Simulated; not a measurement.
# How the atoms sit in SrNbO₃

SrNbO₃, orthorhombic, space group Imma (No. 74); a = 5.665 Å, b = 7.999 Å and c = 5.693 Å. Cell and atoms were relaxed with PBEsol.

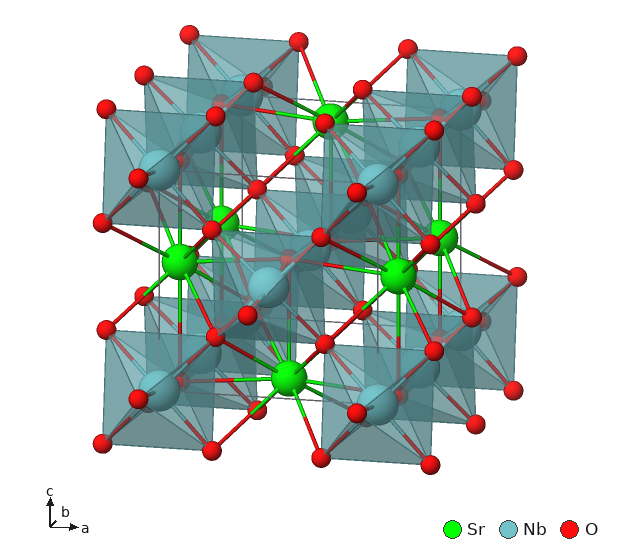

The Nb atoms sit inside the shaded polyhedra. The frame is the conventional cell. Atoms beyond the cell are drawn where they complete the neighbours of those inside.

Each Sr has twelve O neighbours, 2.61–3.09 Å away, at the corners of a distorted cuboctahedron. Each Nb has six O neighbours, 2.02 Å away, at the corners of a regular octahedron. The SrO₁₂ cuboctahedra share faces and corners with one another. The NbO₆ octahedra share corners with one another. Each O is bound to two Nb and four Sr. The bonds link all atoms into one three-dimensional net.

The conventional cell holds 4 formula units in 258.0 Å³, which makes a density of 5.88 g/cm³. The structure is taken as given: this run doesn't tell whether it is the form that the compound takes at room conditions.

The run (cell relaxation, PBEsol, SrNbO3, 10 atoms, k-mesh 10×10×10, cutoff 420 eV) took 19 s on 4 threads of Intel Xeon 6975P-C (Granite Rapids), shared host.
